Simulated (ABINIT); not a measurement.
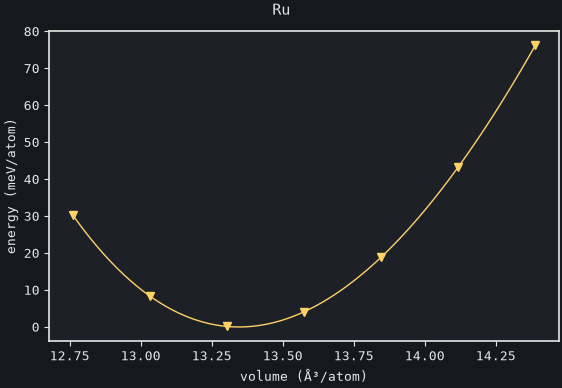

The picture above shows the energy against volume for Ru, space group P6_3/mmc (No. 194).

The given structure:
```
Ru
1.0
     2.70580    0.00000    0.00000
    -1.35290    2.34329    0.00000
     0.00000    0.00000    4.28190
Ru
2
Direct
  0.66667 0.33333 0.75000
  0.33333 0.66667 0.25000
```

Method: plane-wave DFT, no spin polarisation; energies at scaled volumes of the given cell, shape and fractions fixed, counted from the fit's minimum, third-order Birch-Murnaghan fit (ABINIT 10.8.3). Level: PBEsol.

k mesh 11×11×6; occupations Fermi–Dirac; smearing width 0.05 eV; potentials PseudoDojo NC SR PBEsol v0.4.1 standard; wave cutoff 1143 eV.

From this curve and the settings, what does the calculation give for the pressure at the same points?

The pressure falls from 17.27 GPa at volume 12.76 Å³/atom to −21.83 GPa at 14.39 Å³/atom, and changes sign near 13.35 Å³/atom.

| volume (Å³/atom) | pressure (GPa) |
| --- | --- |
| 12.76 | 17.27 |
| 13.03 | 8.69 |
| 13.30 | 1.07 |
| 13.57 | −5.72 |
| 13.85 | −11.74 |
| 14.12 | −17.09 |
| 14.39 | −21.83 |

Caveats: pressures at fixed basis lie under the slope of the energies; shape and atomic fractions are frozen while scaling, which makes layered, chain and framework solids too stiff.

The PBEsol equation of state behind this (2 atoms in its input) needed 7.8 min of wall time on one thread of Arm Neoverse V1. Command: `abinit run.abi > log 2>&1`. The host was shared, so the time is rough.
